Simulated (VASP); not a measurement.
# HfS2: band edges, masses and strain, part 5 of 10

Wanted: where the band edges of HfS2 lie, how heavy the carriers are and how strain moves the gap. The start is a computed cell from the Materials Project.

VASP 6.6.1, plane waves and PAW; the level of theory is named at each step.

So far, least gap on mesh and path (eV): step 3 (bands on a dense mesh, PBE) 1.17; step 5 (bands with spin-orbit coupling, PBE, spin-orbit coupling) 1.11.

**7. Dielectric tensor, Born charges and zone-centre modes (continued)**

Level of this step: PBE; plane waves and PAW (Hf_pv, S) (VASP).

OUTCAR, selected parts (step 7):

```text
   k-points           NKPTS =    131   k-points in BZ     NKDIM =    131   number of bands    NBANDS=     17

   NELECT =      22.0000    total number of electrons

  Total        0.1542613      0.1542613      0.4316768      0.0000000      0.0000000      0.0000000
  in kB        3.5576215      3.5576227      9.9554660      0.0000000      0.0000000      0.0000000
  external PRESSURE =       5.6902367 kB  Pullay stress =       0.0000000 kB

 POSITION                                       TOTAL-FORCE (eV/Angst)
 -----------------------------------------------------------------------------------
      0.00000      0.00000      0.00000         0.000000      0.000000      0.000000
      1.81983      1.05068      4.61330        -0.000000     -0.000000      0.001972
     -0.00000      2.10136      1.44226         0.000000      0.000000     -0.001972
 -----------------------------------------------------------------------------------
    total drift:                                0.000000     -0.000000      0.000000

 MACROSCOPIC STATIC DIELECTRIC TENSOR (including local field effects in DFT)
 ------------------------------------------------------
           9.798896    -0.000000     0.000000
           0.000000     9.798899    -0.000000
           0.000000     0.000000     4.625246
 ------------------------------------------------------

 PIEZOELECTRIC TENSOR (including local field effects)  for field in x, y, z        (C/m^2)
          XX          YY          ZZ          XY          YZ          ZX
  --------------------------------------------------------------------------------
  x     0.00000     0.00000     0.00000     0.00000     0.00000     0.00000
  y     0.00000     0.00000     0.00000     0.00000     0.00000     0.00000
  z     0.00000     0.00000     0.00000     0.00000     0.00000     0.00000

 BORN EFFECTIVE CHARGES (including local field effects) (in |e|, cummulative output)
 ---------------------------------------------------------------------------------
 ion    1
    1     6.72364     0.00000     0.00000
    2     0.00000     6.72364     0.00000
    3    -0.00000    -0.00000     1.74297
 ion    2
    1    -3.36182     0.00000     0.00000
    2     0.00000    -3.36182     0.00000
    3    -0.00000     0.00000    -0.87148
 ion    3
    1    -3.36182     0.00000     0.00000
    2     0.00000    -3.36182     0.00000
    3     0.00000     0.00000    -0.87148

 Eigenvectors and eigenvalues of the dynamical matrix
 ----------------------------------------------------

   1 f  =    9.616059 THz    60.419481 2PiTHz  320.757202 cm-1    39.768807 meV
             X         Y         Z           dx          dy          dz
      0.000000  0.000000  0.000000    -0.000000   -0.000000   -0.000000
      1.819834  1.050680  4.613299    -0.000000   -0.000000   -0.707107
     -0.000002  2.101362  1.442263     0.000000    0.000000    0.707107

   2 f  =    9.003863 THz    56.572940 2PiTHz  300.336543 cm-1    37.236969 meV
             X         Y         Z           dx          dy          dz
      0.000000  0.000000  0.000000    -0.000000   -0.000000    0.513865
      1.819834  1.050680  4.613299    -0.000000   -0.000000   -0.606606
     -0.000002  2.101362  1.442263     0.000000    0.000000   -0.606606

   3 f  =    7.614357 THz    47.842414 2PiTHz  253.987600 cm-1    31.490435 meV
             X         Y         Z           dx          dy          dz
      0.000000  0.000000  0.000000    -0.000000    0.000000   -0.000000
      1.819834  1.050680  4.613299    -0.000000   -0.707107    0.000000
     -0.000002  2.101362  1.442263     0.000000    0.707107    0.000000

   4 f  =    7.614355 THz    47.842406 2PiTHz  253.987558 cm-1    31.490430 meV
             X         Y         Z           dx          dy          dz
      0.000000  0.000000  0.000000     0.000000   -0.000000    0.000000
      1.819834  1.050680  4.613299    -0.707107    0.000000    0.000000
     -0.000002  2.101362  1.442263     0.707107   -0.000000    0.000000

   5 f  =    4.361038 THz    27.401211 2PiTHz  145.468574 cm-1    18.035796 meV
             X         Y         Z           dx          dy          dz
      0.000000  0.000000  0.000000    -0.000000   -0.512080   -0.000000
      1.819834  1.050680  4.613299     0.000000    0.607361    0.000000
     -0.000002  2.101362  1.442263     0.000000    0.607361    0.000000

   6 f  =    4.361037 THz    27.401206 2PiTHz  145.468550 cm-1    18.035793 meV
             X         Y         Z           dx          dy          dz
      0.000000  0.000000  0.000000     0.512080   -0.000000   -0.000000
      1.819834  1.050680  4.613299    -0.607361    0.000000   -0.000000
     -0.000002  2.101362  1.442263    -0.607361    0.000000   -0.000000

   7 f/i=    0.002771 THz     0.017414 2PiTHz    0.092446 cm-1     0.011462 meV
             X         Y         Z           dx          dy          dz
      0.000000  0.000000  0.000000     0.000000   -0.000000    0.857871
      1.819834  1.050680  4.613299     0.000000   -0.000000    0.363358
     -0.000002  2.101362  1.442263     0.000000   -0.000000    0.363358

   8 f/i=    0.010410 THz     0.065406 2PiTHz    0.347232 cm-1     0.043051 meV
             X         Y         Z           dx          dy          dz
      0.000000  0.000000  0.000000    -0.858938    0.000020    0.000000
      1.819834  1.050680  4.613299    -0.362096    0.000008    0.000000
     -0.000002  2.101362  1.442263    -0.362096    0.000008    0.000000

   9 f/i=    0.010410 THz     0.065406 2PiTHz    0.347232 cm-1     0.043051 meV
             X         Y         Z           dx          dy          dz
      0.000000  0.000000  0.000000     0.000020    0.858938    0.000000
      1.819834  1.050680  4.613299     0.000008    0.362096    0.000000
     -0.000002  2.101362  1.442263     0.000008    0.362096    0.000000

 MACROSCOPIC STATIC DIELECTRIC TENSOR IONIC CONTRIBUTION
 ------------------------------------------------------
          32.212363     0.000000    -0.000000
           0.000000    32.212373     0.000000
          -0.000000     0.000000     0.505902
 ------------------------------------------------------

 ELASTIC MODULI CONTR FROM IONIC RELAXATION (kBar)
 Direction    XX          YY          ZZ          XY          YZ          ZX
 --------------------------------------------------------------------------------
 XX        -444.9846   -301.9568   -615.3419     -0.0000    230.1519      0.0000
 YY        -301.9568   -444.9848   -615.3421      0.0000   -230.1520     -0.0000
 ZZ        -615.3419   -615.3421  -1013.8565      0.0000     -0.0000     -0.0000
 XY          -0.0000      0.0000      0.0000    -71.5140      0.0000    211.3193
 YZ         230.1519   -230.1520     -0.0000      0.0000   -740.6931     -0.0000
 ZX           0.0000     -0.0000     -0.0000    211.3193     -0.0000   -624.4355
 --------------------------------------------------------------------------------

 PIEZOELECTRIC TENSOR IONIC CONTR  for field in x, y, z        (C/m^2)
          XX          YY          ZZ          XY          YZ          ZX
  --------------------------------------------------------------------------------
  x     0.00000     0.00000     0.00000    -0.00000    -0.00000     0.00000
  y    -0.00000     0.00000     0.00000    -0.00000     0.00000     0.00000
  z    -0.00000     0.00000    -0.00000     0.00000    -0.00000    -0.00000

[... 7 parts as in an earlier step ...]

[... 3 further parts left out ...]
```

Energies printed during the response cycles are not total energies of the cell. The dielectric response converges more slowly with the mesh than energies do, so tensor and charges may still move on a finer one.

Numbers from this step:

```yaml
bands: 17
irreducible_k_points: 131
pressure_of_the_cell: 0.5690 GPa
largest_force_of_the_cell: 0.001972 eV/Å
fermi_energy: 3.058 eV
valence_top_at_k: 0.08333, 0, 0
least_direct_gap_at_k: 0, 0.25, 0.125
gap_on_the_k_mesh: 1.181 eV
least_direct_gap_on_the_k_mesh: 1.944 eV
```

Electronic dielectric tensor with local fields:

```
9.80 0.00 0.00
0.00 9.80 0.00
0.00 0.00 4.63
```

Ionic part of the static dielectric tensor:

```
32.21  0.00  0.00
 0.00 32.21  0.00
 0.00  0.00  0.51
```

Born effective charge (e), principal values of the symmetric part by kind of site:

| atom | atoms with these values | low | middle | high | mean |
| --- | --- | --- | --- | --- | --- |
| Hf1 | 1 | 1.74 | 6.72 | 6.72 | 5.06 |
| S2 | 2 | -3.36 | -3.36 | -0.87 | -2.53 |

In full for S2:

```
-3.36  0.00  0.00
 0.00 -3.36  0.00
 0.00  0.00 -0.87
```

Lines of the infrared spectrum (strongest = 100):

| position (cm⁻¹) | lines merged | squared mode dipole, relative |
| --- | --- | --- |
| 145 | 2 | 100 |
| 254 | 2 | 0.0 |
| 300 | 1 | 3.4 |
| 321 | 1 | 0.0 |

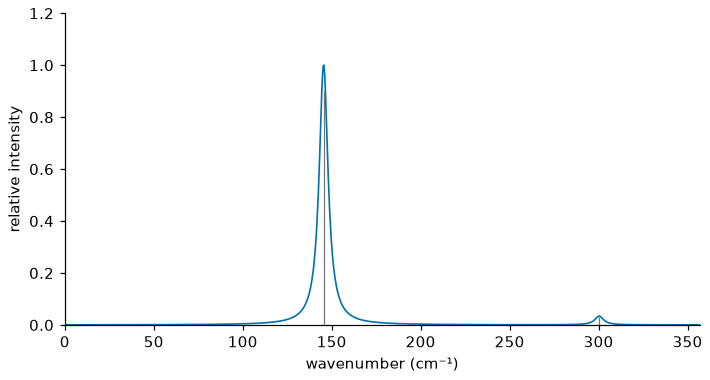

The infrared spectrum, broadened with Lorentzians of width 6 cm⁻¹; bars mark the lines.

Transverse limit, no LO-TO splitting. The modes at Γ (shares of kinetic energy by element, %):

| mode | frequency (cm⁻¹) | symmetry | IR | Hf % | S % |
| --- | --- | --- | --- | --- | --- |
| 1 | -0.3 | acoustic | 5.3e-6 | 74 | 26 |
| 2 | -0.3 | acoustic | 5.3e-6 | 74 | 26 |
| 3 | -0.1 | acoustic | 4.6e-9 | 74 | 26 |
| 4 | 145.5 | Eu | 0.96 | 26 | 74 |
| 5 | 145.5 | Eu | 0.96 | 26 | 74 |
| 6 | 254.0 | Eg | 0 | 0 | 100 |
| 7 | 254.0 | Eg | 0 | 0 | 100 |
| 8 | 300.3 | A2u | 0.064 | 26 | 74 |
| 9 | 320.8 | A1g | 0 | 0 | 100 |

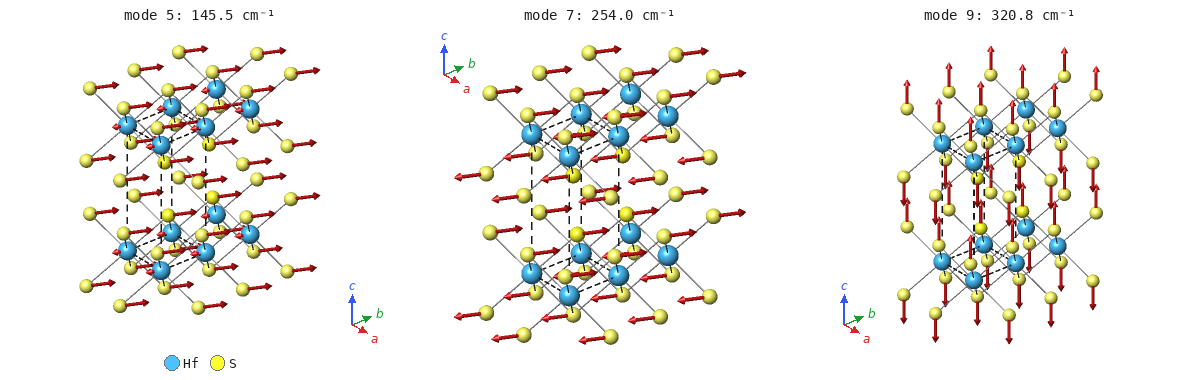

Displacement patterns of modes 5, 7 and 9 at Γ; arrows are exaggerated. 1×2×1 cells are drawn. Some periodic images of atoms are drawn too.

**8. Bands on the mesh of the strain series**

The unstrained gap is taken on the mesh of the strained cells, so that mesh errors cancel.

Contents of INCAR:

```
SYSTEM = HfS2
PREC = Accurate
ENCUT = 400
EDIFF = 1E-06
NELM = 100
ISMEAR = 0
SIGMA = 0.02
LREAL = .FALSE.
ALGO = Normal
GGA = PE
NBANDS = 24
LASPH = .TRUE.
LORBIT = 11
LWAVE = .FALSE.
LCHARG = .FALSE.
KPAR = 4
ISIF = 2
```

Contents of POSCAR:

```
HfS2
1.0
    3.6396640000      0.0000000000      0.0000000000
   -1.8198320000      3.1520420000      0.0000000000
    0.0000000000      0.0000000000      6.0555620000
Hf S
1 2
Direct
    0.0000000000      0.0000000000      0.0000000000
    0.6666670000      0.3333330000      0.7618284402
    0.3333330000      0.6666670000      0.2381715598
```

Contents of KPOINTS:

```
Automatic mesh
0
Gamma
8 8 6
0 0 0
```

Contents of KPOINTS_OPT:

```
Line mode
16
Line-mode
Reciprocal
  0.00000000   0.00000000   0.00000000 GAMMA
  0.50000000   0.00000000   0.00000000 M

  0.50000000   0.00000000   0.00000000 M
  0.33333333   0.33333333   0.00000000 K

  0.33333333   0.33333333   0.00000000 K
  0.00000000   0.00000000   0.00000000 GAMMA

  0.00000000   0.00000000   0.00000000 GAMMA
  0.00000000   0.00000000   0.50000000 A

  0.00000000   0.00000000   0.50000000 A
  0.50000000   0.00000000   0.50000000 L

  0.50000000   0.00000000   0.50000000 L
  0.33333333   0.33333333   0.50000000 H

  0.33333333   0.33333333   0.50000000 H
  0.00000000   0.00000000   0.50000000 A

  0.50000000   0.00000000   0.50000000 L
  0.50000000   0.00000000   0.00000000 M

  0.33333333   0.33333333   0.00000000 K
  0.33333333   0.33333333   0.50000000 H
```

PAW data sets: Hf_pv and S (PBE family, release 64).

Launch:

```
$ mpirun -np 4 vasp_std
```

What it wrote:

```text
[... set-up lines as in an earlier step ...]
 entering main loop
       N       E                     dE             d eps       ncg     rms          rms(c)
DAV:   1     0.787428224132E+02    0.78743E+02   -0.88981E+03  2408   0.659E+02
DAV:   2    -0.199363406834E+02   -0.98679E+02   -0.94456E+02  2992   0.179E+02
DAV:   3    -0.246942494306E+02   -0.47579E+01   -0.47341E+01  3184   0.334E+01
DAV:   4    -0.247527510937E+02   -0.58502E-01   -0.58493E-01  2920   0.439E+00
DAV:   5    -0.247538728680E+02   -0.11218E-02   -0.11218E-02  3368   0.580E-01    0.486E+01
DAV:   6    -0.230041759028E+02    0.17497E+01   -0.31457E+00  2752   0.753E+00    0.358E+01
DAV:   7    -0.229752400101E+02    0.28936E-01   -0.12687E+00  2984   0.564E+00    0.442E+00
DAV:   8    -0.229146709832E+02    0.60569E-01   -0.24609E-01  2776   0.229E+00    0.137E+00
DAV:   9    -0.229098765252E+02    0.47945E-02   -0.25661E-02  3040   0.820E-01    0.721E-01
DAV:  10    -0.229101572663E+02   -0.28074E-03   -0.48128E-03  2880   0.291E-01    0.436E-01
DAV:  11    -0.229102233518E+02   -0.66085E-04   -0.12550E-04  3112   0.613E-02    0.769E-02
DAV:  12    -0.229102327346E+02   -0.93828E-05   -0.26608E-05  2952   0.240E-02    0.187E-02
DAV:  13    -0.229102359642E+02   -0.32296E-05   -0.55945E-06  3112   0.100E-02    0.591E-03
DAV:  14    -0.229102363547E+02   -0.39050E-06   -0.60189E-07  2600   0.373E-03
   1 F= -.22910236E+02 E0= -.22910236E+02  d E =-.485002E-22
 Start KPOINTS_OPT (optional k-point list driver)
k-point batch [1-50\144]
       N       E                     dE             ncg
DAV:   1    -0.485834720915E+04   -0.27140E+05     2424
DAV:   2    -0.956187761473E+04   -0.47035E+04     3064
DAV:   3    -0.978425449505E+04   -0.22238E+03     3176
DAV:   4    -0.978705732400E+04   -0.28028E+01     2984
DAV:   5    -0.978711066418E+04   -0.53340E-01     3320
DAV:   6    -0.978711200750E+04   -0.13433E-02     3032
DAV:   7    -0.978711204641E+04   -0.38908E-04     3304
DAV:   8    -0.978711204749E+04   -0.10764E-05     2040
DAV:   9    -0.978711204767E+04   -0.18502E-06     2352
[...]
k-point batch [101-144\144]
       N       E                     dE             ncg
DAV:   1     0.130449421172E+03   -0.31090E+05     2120
DAV:   2    -0.406718866069E+04   -0.41976E+04     2784
DAV:   3    -0.426758550279E+04   -0.20040E+03     2736
DAV:   4    -0.427005620699E+04   -0.24707E+01     2648
DAV:   5    -0.427010300459E+04   -0.46798E-01     2904
DAV:   6    -0.427010415727E+04   -0.11527E-02     2640
DAV:   7    -0.427010419121E+04   -0.33943E-04     2888
DAV:   8    -0.427010419216E+04   -0.94505E-06     1848
```

Run time: 30 s. Hardware: 4 MPI ranks of Intel Xeon Platinum 8488C (Sapphire Rapids), shared host; peak memory 0.87 GiB; 2 min of CPU time.

OUTCAR, selected parts (step 8):

```text
   k-points           NKPTS =     50   k-points in BZ     NKDIM =     50   number of bands    NBANDS=     24

   NELECT =      22.0000    total number of electrons

 E-fermi :   2.9955

 k-point     1 :       0.0000    0.0000    0.0000
  band No.  band energies     occupation
    ...
      7       0.1909      2.00000
      8       0.1909      2.00000
      9       2.8143      2.00000
     10       2.8446      2.00000
     11       2.8447      2.00000
     12       4.9162      0.00000
     13       4.9162      0.00000
     14       5.5397      0.00000
     15       8.3744      0.00000
     16       8.4001      0.00000
    ...

  Total        0.1671801      0.1671802      0.4279367      0.0000000      0.0000000     -0.0000000
  in kB        3.8555607      3.8555619      9.8692092      0.0000000      0.0000000     -0.0000000
  external PRESSURE =       5.8601106 kB  Pullay stress =       0.0000000 kB

 POSITION                                       TOTAL-FORCE (eV/Angst)
 -----------------------------------------------------------------------------------
      0.00000      0.00000      0.00000         0.000000      0.000000      0.000000
      1.81983      1.05068      4.61330        -0.000000     -0.000000      0.003965
     -0.00000      2.10136      1.44226         0.000000      0.000000     -0.003965
 -----------------------------------------------------------------------------------
    total drift:                                0.000000     -0.000000      0.000000

  FREE ENERGIE OF THE ION-ELECTRON SYSTEM (eV)
  ---------------------------------------------------
  free  energy   TOTEN  =       -22.9102363547 eV

  energy  without entropy=      -22.9102363547  energy(sigma->0) =      -22.91023635

[... 8 parts as in an earlier step ...]

[... 8 further parts left out ...]
```

This step gave:

| Property | Result |
| --- | --- |
| SCF cycles | 14 |
| bands | 24 |
| irreducible k-points | 50 |
| free energy (TOTEN) | -22.91 eV |
| Fermi energy | 2.995 eV |
| pressure | 0.5860 GPa |
| least gap on mesh and path | 1.169 eV |
| least direct gap on mesh and path | 1.925 eV |
| valence top at k | 0.06667, 0.06667, 0 |
| least direct gap at k | 0, 0.25, 0.1667 |

Electronic bands along the path, in eV, zero at the valence-band top; v1 is the highest filled band, c1 the lowest empty one:

| point | v4 | v3 | v2 | v1 | c1 | c2 | c3 | c4 |
| --- | --- | --- | --- | --- | --- | --- | --- | --- |
| Γ | -2.68 | -0.05 | -0.02 | -0.02 | 2.05 | 2.05 | 2.67 | 5.51 |
| M | -2.39 | -2.38 | -1.76 | -1.21 | 1.31 | 4.08 | 4.11 | 6.33 |
| K | -3.40 | -2.03 | -2.03 | -1.60 | 2.66 | 3.74 | 3.74 | 5.71 |
| Γ | -2.68 | -0.05 | -0.02 | -0.02 | 2.05 | 2.05 | 2.67 | 5.51 |
| A | -2.65 | -1.61 | -0.12 | -0.12 | 2.02 | 2.02 | 2.93 | 5.85 |
| L | -2.50 | -2.27 | -1.02 | -0.90 | 1.17 | 4.07 | 4.15 | 5.86 |
| H | -3.55 | -2.02 | -1.75 | -1.75 | 2.82 | 3.43 | 3.43 | 6.24 |
| A | -2.65 | -1.61 | -0.12 | -0.12 | 2.02 | 2.02 | 2.93 | 5.85 |
| jump to L | -2.50 | -2.27 | -1.02 | -0.90 | 1.17 | 4.07 | 4.15 | 5.86 |
| M | -2.39 | -2.38 | -1.76 | -1.21 | 1.31 | 4.08 | 4.11 | 6.33 |
| jump to K | -3.40 | -2.03 | -2.03 | -1.60 | 2.66 | 3.74 | 3.74 | 5.71 |
| H | -3.55 | -2.02 | -1.75 | -1.75 | 2.82 | 3.43 | 3.43 | 6.24 |

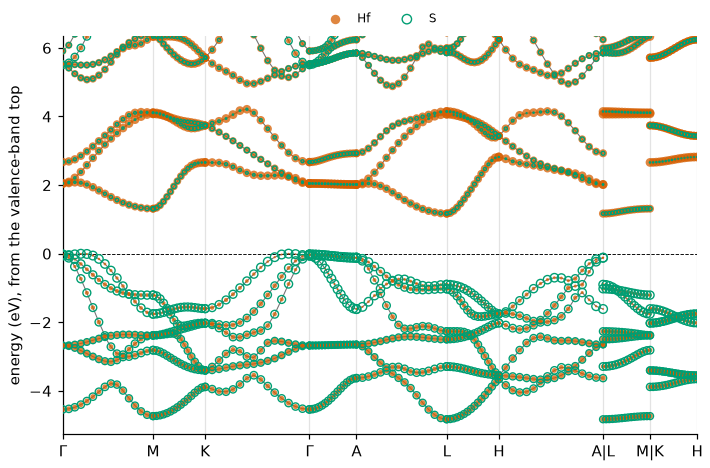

Electronic bands along the path; dots are coloured as in the legend, and their area grows with the weight.

On this path the gap is indirect, 1.17 eV, with the valence top between K and Γ and the conduction bottom at L. The least direct gap is 1.99 eV.

(Continued in part 6 of 10.)

[Lines on the potential files, build, host, timing and source positions are cut from VASP's logs without a mark.]

[Logs are printed without paths, hosts, clocks, repeated set-up lines and the standing remarks that a program may print on its own settings, such as how far it seeks lower states.]

[Hosts, paths, dates, database ids (printed as entryN), source tags and the programs' standing remarks are cut or masked in the printed files.]

[In band tables of VASP the shares of atoms and orbitals are scaled to a sum of 1 inside the atoms' spheres.]
